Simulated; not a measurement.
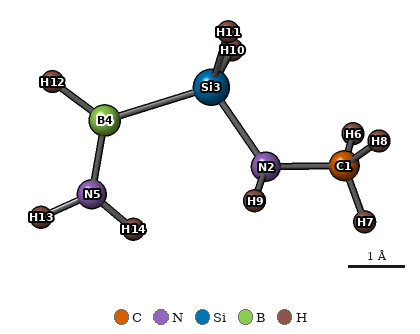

**Figure 1.** The starting structure (ball-and-stick view, seen on its broad side; atoms are numbered from 1 in the order of the input).

## CH$_{9}$BN$_{2}$Si: molecular dynamics (part 1 of 2)

System: CH$_{9}$BN$_{2}$Si.
Method: RKS BLYP/6-31G*.

The geometry comes from this level: PBE0-D4/def2-TZVP. Figures and captions count atoms from 1; the log counts them from 0 in places.

Input:
```yaml
crystal:
  periodic: [false, false, false]
  atoms:
    - {symbol: C, position_ang: [-1.403738, 1.618044, 0.849569]}
    - {symbol: N, position_ang: [-0.287436, 0.838840, 0.350224]}
    - {symbol: Si, position_ang: [-0.183855, -0.881960, 0.581306]}
    - {symbol: B, position_ang: [1.216286, -1.568722, -0.695687]}
    - {symbol: N, position_ang: [1.567920, -0.725327, -1.738088]}
    - {symbol: H, position_ang: [-2.337014, 1.098046, 0.620599]}
    - {symbol: H, position_ang: [-1.447790, 2.594737, 0.358368]}
    - {symbol: H, position_ang: [-1.379733, 1.786602, 1.935200]}
    - {symbol: H, position_ang: [0.587920, 1.334710, 0.443259]}
    - {symbol: H, position_ang: [-1.544159, -1.412656, 0.263230]}
    - {symbol: H, position_ang: [0.075295, -1.287399, 2.003180]}
    - {symbol: H, position_ang: [1.751090, -2.639787, -0.627670]}
    - {symbol: H, position_ang: [2.240735, -0.959586, -2.450093]}
    - {symbol: H, position_ang: [1.131478, 0.175356, -1.864698]}
basis:
  gaussian: {orbitals: "6-31G*"}
hamiltonian: {xc: {name: BLYP}}
md: {timestep: 0.5 fs, n_steps: 20, ensemble: nvt_langevin, temperature: 700, initial_velocities: maxwell_boltzmann, friction: 0.01, seed: 588}
```

Command:
```bash
dft run in.yaml --threads 4 --pin off --events-out ev --progress --plain --max-ram 10444MiB
```

Output:
```
Functional definition: BLYP
  name "BLYP"
  cite "Becke, Phys. Rev. A 38, 3098 (1988) doi:10.1103/PhysRevA.38.3098"
  cite "Lee, Yang & Parr, Phys. Rev. B 37, 785 (1988) doi:10.1103/PhysRevB.37.785"
  parameter beta = 0.0042
  parameter a = 0.04918
  parameter b = 0.132
  parameter c = 0.2533
  parameter d = 0.349
  exchange = b88_x(beta = beta)
  correlation = lyp_c(a = a, b = b, c = c, d = d)
1278 factors; their error is unknown
mean field evaluation 1: about -12700.4246 eV, gradient 8.4e1 eV
mean field evaluation 2: about -12652.5299 eV, gradient 1.6e2 eV
mean field evaluation 4: about -12715.3175 eV, gradient 9.2e0 eV
mean field evaluation 8: about -12715.5327 eV, gradient 2.7e-1 eV
mean field evaluation 16: about -12715.4411 eV, gradient 8.0e-4 eV
mean field -12715.44114219 eV, -467.2838431399 hartree, gradient 4.3e-5 eV, S^2 0.000000; 0 other end points of the search recorded, 0 dependent functions left out
the calculation of the forces begins
reference -12715.44147799 eV, -467.2838554803 hartree; 24, 24 occupied and 73, 73 virtual orbitals, 1278 factors
md step     0: t =     0.00 fs  T =   650.0 K  F+E_penalty+E_count = -12715.44114219 eV  E_kin = 1.176266 eV  (29 SCF iters)
these checks for a lower state are left out or cut short: starts, cluster_reference, orbital_swaps, neighbouring_geometries, increment
1278 factors; their error is unknown
mean field -12715.40580368 eV, -467.2825444737 hartree, gradient 2.5e-5 eV, S^2 0.000000; 0 other end points of the search recorded, 0 dependent functions left out
[... from here on the field's lines of each further geometry are left out, up to the last ...]
md step     1: t =     0.50 fs  T =   627.5 K  F+E_penalty+E_count = -12715.40580368 eV  E_kin = 1.135543 eV  (31 SCF iters)
md step     2: t =     1.00 fs  T =   580.6 K  F+E_penalty+E_count = -12715.30141069 eV  E_kin = 1.050639 eV  (31 SCF iters)
md step     3: t =     1.50 fs  T =   516.3 K  F+E_penalty+E_count = -12715.15347300 eV  E_kin = 0.934362 eV  (31 SCF iters)
md step     4: t =     2.00 fs  T =   438.6 K  F+E_penalty+E_count = -12714.99951942 eV  E_kin = 0.793696 eV  (31 SCF iters)
md step     5: t =     2.50 fs  T =   375.8 K  F+E_penalty+E_count = -12714.87164193 eV  E_kin = 0.680079 eV  (32 SCF iters)
md step     6: t =     3.00 fs  T =   332.8 K  F+E_penalty+E_count = -12714.78416532 eV  E_kin = 0.602165 eV  (32 SCF iters)
md step     7: t =     3.50 fs  T =   279.4 K  F+E_penalty+E_count = -12714.73435663 eV  E_kin = 0.505669 eV  (31 SCF iters)
md step     8: t =     4.00 fs  T =   270.2 K  F+E_penalty+E_count = -12714.70783427 eV  E_kin = 0.488940 eV  (30 SCF iters)
md step     9: t =     4.50 fs  T =   266.4 K  F+E_penalty+E_count = -12714.69141038 eV  E_kin = 0.482106 eV  (31 SCF iters)
md step    10: t =     5.00 fs  T =   265.6 K  F+E_penalty+E_count = -12714.68836520 eV  E_kin = 0.480724 eV  (31 SCF iters)
md step    11: t =     5.50 fs  T =   273.2 K  F+E_penalty+E_count = -12714.69559696 eV  E_kin = 0.494323 eV  (31 SCF iters)
md step    12: t =     6.00 fs  T =   289.1 K  F+E_penalty+E_count = -12714.70146376 eV  E_kin = 0.523173 eV  (31 SCF iters)
md step    13: t =     6.50 fs  T =   284.9 K  F+E_penalty+E_count = -12714.69967943 eV  E_kin = 0.515595 eV  (32 SCF iters)
md step    14: t =     7.00 fs  T =   276.2 K  F+E_penalty+E_count = -12714.69870036 eV  E_kin = 0.499911 eV  (32 SCF iters)
md step    15: t =     7.50 fs  T =   270.8 K  F+E_penalty+E_count = -12714.70554200 eV  E_kin = 0.490081 eV  (32 SCF iters)
md step    16: t =     8.00 fs  T =   276.3 K  F+E_penalty+E_count = -12714.72529577 eV  E_kin = 0.500018 eV  (32 SCF iters)
md step    17: t =     8.50 fs  T =   315.0 K  F+E_penalty+E_count = -12714.77013570 eV  E_kin = 0.570109 eV  (31 SCF iters)
md step    18: t =     9.00 fs  T =   363.7 K  F+E_penalty+E_count = -12714.83949065 eV  E_kin = 0.658156 eV  (31 SCF iters)
md step    19: t =     9.50 fs  T =   401.5 K  F+E_penalty+E_count = -12714.92152200 eV  E_kin = 0.726517 eV  (31 SCF iters)
the calculation of the forces begins
reference -12714.99834931 eV, -467.2675708018 hartree; 24, 24 occupied and 73, 73 virtual orbitals, 1278 factors
1278 factors; their error is unknown
mean field evaluation 192: about -12715.0901 eV, gradient 3.7e-1 eV
mean field -12714.99801424 eV, -467.2675584880 hartree, gradient 2.5e-5 eV, S^2 0.000000; 1 other end points of the search recorded, 0 dependent functions left out
the calculation of the forces begins
reference -12714.99834931 eV, -467.2675708018 hartree; 24, 24 occupied and 73, 73 virtual orbitals, 1278 factors
md step    20: t =    10.00 fs  T =   465.1 K  F+E_penalty+E_count = -12714.99801424 eV  E_kin = 0.841670 eV  (31 SCF iters)
```

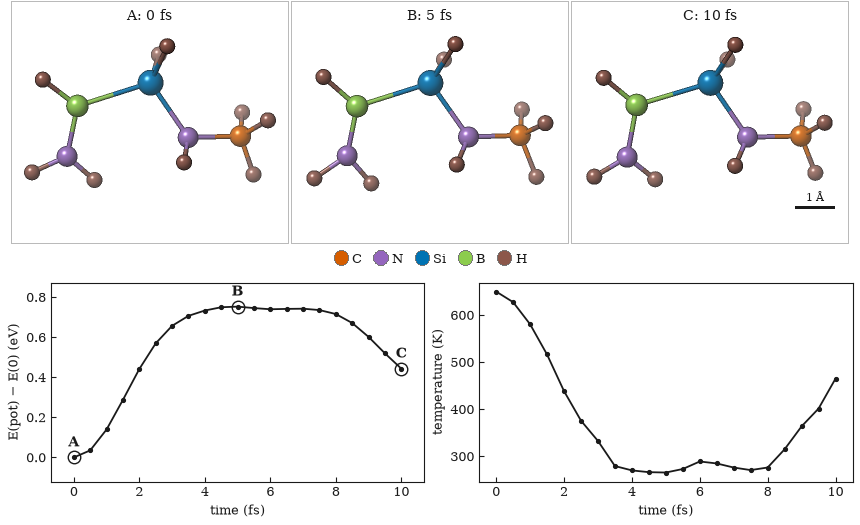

**Figure 2.** Frames of the molecular dynamics (ball-and-stick, seen at a tilt) above the curves, on which the letters mark them. The trajectory kept here has 21 frames over 10 fs. The temperature starts at 650 K, ranges from 266 to 650 K and averages 317 K over the second half. The potential energy ends 0.443 eV above its first value. After an unweighted best fit of the last frame on the first, the root-mean-square displacement is 0.14 Å, and H9 has moved furthest (0.32 Å).

```
Total energy: -12714.99834931 eV, -467.2675708018 hartree
Atom 0 at    -1.409843     1.628023     0.880203 Å, force    -0.331787    -1.610941    -0.484990 eV/Å
Atom 1 at    -0.313400     0.830414     0.334250 Å, force     0.495967     0.211505    -0.894630 eV/Å
Atom 2 at    -0.153746    -0.866504     0.606263 Å, force    -2.431824    -0.529038     0.290210 eV/Å
Atom 3 at     1.235726    -1.579595    -0.675988 Å, force    -0.029299     0.813742    -0.454895 eV/Å
Atom 4 at     1.578953    -0.689354    -1.732442 Å, force    -0.308637    -0.588183     0.917902 eV/Å
Atom 5 at    -2.378418     1.048387     0.714665 Å, force     0.851815     0.660866     0.258355 eV/Å
Atom 6 at    -1.482513     2.593116     0.438565 Å, force    -0.143007     1.156322    -0.935228 eV/Å
Atom 7 at    -1.248510     1.802317     1.920534 Å, force    -0.250458     0.121760     1.531346 eV/Å
Atom 8 at     0.581543     1.267224     0.139176 Å, force     0.034842     0.849389     0.230976 eV/Å
Atom 9 at    -1.703980    -1.186658     0.278051 Å, force     1.272794    -0.419985     0.242829 eV/Å
Atom 10 at    -0.098583    -1.169264     2.106041 Å, force     0.327991    -0.286962    -0.304541 eV/Å
Atom 11 at     1.749033    -2.636088    -0.568495 Å, force     0.422266    -0.410598    -0.079951 eV/Å
Atom 12 at     2.329622    -0.803941    -2.399820 Å, force     0.270179    -0.306913    -0.335274 eV/Å
Atom 13 at     1.078740     0.183580    -1.856740 Å, force    -0.180841     0.339036     0.017890 eV/Å
Dipole moment:     0.418532     0.381350    -0.382058 e Å
```

Trajectory as extended XYZ (Å, eV, eV/Å), 21 frames, from step=0 to step=20:
```
14
Properties=species:S:1:pos:R:3:forces:R:3 step=0 time_fs=0.0 energy=-12715.44114 temperature=650.0
C    -1.4037    1.6180    0.8496   -0.2376   0.2088   0.1123
N    -0.2874    0.8388    0.3502   -0.0486   0.0516  -0.4671
Si   -0.1839   -0.8820    0.5813    0.1511  -0.5912   0.0629
B     1.2163   -1.5687   -0.6957   -0.1163  -0.3734   0.4099
N     1.5679   -0.7253   -1.7381    0.0280  -0.0139  -0.0003
H    -2.3370    1.0980    0.6206   -0.3005  -0.1514  -0.0666
H    -1.4478    2.5947    0.3584   -0.0318   0.3633  -0.1495
H    -1.3797    1.7866    1.9352   -0.0367   0.1025   0.3897
H     0.5879    1.3347    0.4433    0.5183   0.2969   0.0619
H    -1.5442   -1.4127    0.2632   -0.1840  -0.0701  -0.0180
H     0.0753   -1.2874    2.0032    0.0088  -0.1210   0.2270
H     1.7511   -2.6398   -0.6277    0.0793  -0.1338  -0.0039
H     2.2407   -0.9596   -2.4501    0.4148  -0.1113  -0.4675
H     1.1315    0.1754   -1.8647   -0.2448   0.5428  -0.0908
14
Properties=species:S:1:pos:R:3:forces:R:3 step=1 time_fs=0.5 energy=-12715.40580 temperature=627.5
C    -1.4070    1.6123    0.8477    0.5894   1.2751   0.4554
N    -0.2913    0.8380    0.3515    0.7087   0.2685  -0.5870
Si   -0.1831   -0.8818    0.5808    0.4087  -0.4651   0.3527
B     1.2179   -1.5676   -0.6980   -0.1991  -0.5425   0.6368
N     1.5677   -0.7268   -1.7352   -0.1799   0.5492  -0.1373
H    -2.3222    1.1019    0.6275   -0.9462  -0.4796  -0.1947
H    -1.4435    2.6142    0.3621   -0.0627  -0.1982   0.0491
H    -1.3564    1.7902    1.9418   -0.1734   0.0317   0.0986
H     0.6072    1.3322    0.4254   -0.1996   0.0172   0.0460
H    -1.5323   -1.3881    0.2679   -0.4996  -0.2449  -0.0949
H     0.0624   -1.2777    2.0233    0.0083  -0.0972  -0.0066
H     1.7459   -2.6434   -0.6209    0.0904  -0.0802  -0.0374
H     2.2392   -0.9343   -2.4458    0.7162  -0.3633  -0.6860
H     1.1395    0.1809   -1.8812   -0.2610   0.3294   0.1054
14
Properties=species:S:1:pos:R:3:forces:R:3 step=2 time_fs=1.0 energy=-12715.30141 temperature=580.6
C    -1.4102    1.6072    0.8463    1.4428   2.2381   0.8230
N    -0.2949    0.8372    0.3526    1.3748   0.4467  -0.7268
Si   -0.1822   -0.8812    0.5805    0.6768  -0.3451   0.6351
B     1.2195   -1.5661   -0.7003   -0.2750  -0.7333   0.8659
N     1.5678   -0.7283   -1.7323   -0.2892   1.0432  -0.3538
H    -2.3094    1.1038    0.6350   -1.5818  -0.7965  -0.3171
H    -1.4384    2.6325    0.3665   -0.1116  -0.6746   0.1934
H    -1.3335    1.7941    1.9487   -0.3171  -0.0405  -0.1802
H     0.6260    1.3294    0.4066   -0.8369  -0.2054   0.0621
H    -1.5210   -1.3635    0.2735   -0.8323  -0.4196  -0.1755
H     0.0492   -1.2684    2.0436    0.0144  -0.0770  -0.2290
H     1.7405   -2.6471   -0.6145    0.0954  -0.0169  -0.0693
H     2.2393   -0.9102   -2.4431    0.9390  -0.5756  -0.8213
H     1.1483    0.1858   -1.8966   -0.2994   0.1565   0.2936
14
Properties=species:S:1:pos:R:3:forces:R:3 step=3 time_fs=1.5 energy=-12715.15347 temperature=516.3
C    -1.4131    1.6028    0.8451    2.2302   3.0746   1.1712
N    -0.2983    0.8365    0.3536    1.8967   0.5573  -0.8794
Si   -0.1814   -0.8802    0.5803    0.9148  -0.2449   0.9004
B     1.2210   -1.5644   -0.7020   -0.3356  -0.9247   1.0667
N     1.5683   -0.7295   -1.7298   -0.3088   1.4878  -0.6483
H    -2.2993    1.1031    0.6429   -2.1313  -1.0583  -0.4164
H    -1.4319    2.6502    0.3716   -0.1781  -1.0831   0.2913
H    -1.3120    1.7993    1.9553   -0.4579  -0.1180  -0.4326
H     0.6423    1.3248    0.3867   -1.3323  -0.3400   0.1060
H    -1.5121   -1.3392    0.2779   -1.1393  -0.5795  -0.2471
H     0.0364   -1.2584    2.0638    0.0226  -0.0628  -0.4380
H     1.7352   -2.6513   -0.6085    0.0941   0.0579  -0.0984
H     2.2411   -0.8880   -2.4426    1.0583  -0.7451  -0.8518
H     1.1569    0.1909   -1.9114   -0.3335  -0.0212   0.4762
14
Properties=species:S:1:pos:R:3:forces:R:3 step=4 time_fs=2.0 energy=-12714.99952 temperature=438.6
C    -1.4159    1.5992    0.8443    2.7636   3.6832   1.4562
N    -0.3017    0.8360    0.3546    2.2930   0.6030  -1.0371
Si   -0.1803   -0.8790    0.5802    1.0760  -0.1623   1.1253
B     1.2225   -1.5626   -0.7032   -0.3754  -1.1033   1.2307
N     1.5687   -0.7303   -1.7277   -0.2225   1.8733  -1.0249
H    -2.2950    1.0994    0.6483   -2.4248  -1.1764  -0.4497
H    -1.4251    2.6660    0.3779   -0.2511  -1.4090   0.3434
H    -1.2923    1.8052    1.9616   -0.5991  -0.2015  -0.6538
H     0.6545    1.3199    0.3657   -1.6933  -0.4060   0.1669
H    -1.5066   -1.3159    0.2815   -1.3806  -0.7111  -0.3033
H     0.0233   -1.2482    2.0823    0.0370  -0.0570  -0.6160
H     1.7314   -2.6554   -0.6033    0.0842   0.1408  -0.1236
H     2.2451   -0.8683   -2.4439    1.0588  -0.8737  -0.7641
H     1.1658    0.1965   -1.9259   -0.3659  -0.2001   0.6500
14
Properties=species:S:1:pos:R:3:forces:R:3 step=5 time_fs=2.5 energy=-12714.87164 temperature=375.8
C    -1.4184    1.5964    0.8440    2.9270   3.9878   1.6182
N    -0.3051    0.8361    0.3553    2.5637   0.5767  -1.1912
Si   -0.1790   -0.8777    0.5803    1.1365  -0.0965   1.3026
B     1.2238   -1.5611   -0.7043   -0.3959  -1.2800   1.3756
N     1.5689   -0.7308   -1.7258   -0.0276   2.1454  -1.4441
H    -2.2982    1.0934    0.6498   -2.3572  -1.0946  -0.3983
H    -1.4182    2.6791    0.3855   -0.3210  -1.6460   0.3593
H    -1.2739    1.8101    1.9663   -0.7392  -0.2776  -0.8093
H     0.6620    1.3140    0.3447   -1.9203  -0.4069   0.2332
H    -1.5048   -1.2947    0.2848   -1.5331  -0.8070  -0.3396
H     0.0097   -1.2375    2.0994    0.0584  -0.0588  -0.7650
H     1.7295   -2.6595   -0.5985    0.0643   0.2357  -0.1466
H     2.2517   -0.8505   -2.4455    0.9703  -0.9746  -0.5920
H     1.1744    0.2003   -1.9395   -0.4258  -0.3037   0.7971
14
Properties=species:S:1:pos:R:3:forces:R:3 step=6 time_fs=3.0 energy=-12714.78416 temperature=332.8
C    -1.4203    1.5949    0.8444    2.7485   3.9973   1.6403
N    -0.3081    0.8364    0.3556    2.7104   0.4918  -1.3279
Si   -0.1775   -0.8765    0.5806    1.0835  -0.0623   1.4488
B     1.2247   -1.5601   -0.7050   -0.4026  -1.4217   1.4768
N     1.5688   -0.7306   -1.7242    0.2503   2.3084  -1.8718
H    -2.3074    1.0840    0.6501   -1.9671  -0.8297  -0.2789
H    -1.4115    2.6891    0.3932   -0.3890  -1.8040   0.3489
H    -1.2565    1.8136    1.9682   -0.8652  -0.3327  -0.8761
H     0.6651    1.3066    0.3252   -2.0182  -0.3487   0.2931
H    -1.5075   -1.2755    0.2875   -1.5748  -0.8630  -0.3493
H    -0.0027   -1.2277    2.1164    0.0787  -0.0599  -0.9080
H     1.7278   -2.6635   -0.5943    0.0479   0.3226  -0.1655
H     2.2610   -0.8334   -2.4474    0.7942  -1.0492  -0.3436
H     1.1809    0.2023   -1.9512   -0.4965  -0.3489   0.9132
```

Time and hardware: the run behind this (14 atoms in its input) took 17 s on 4 threads of Intel Xeon Platinum 8488C. The host was shared, so the time is rough. The program was a development build.
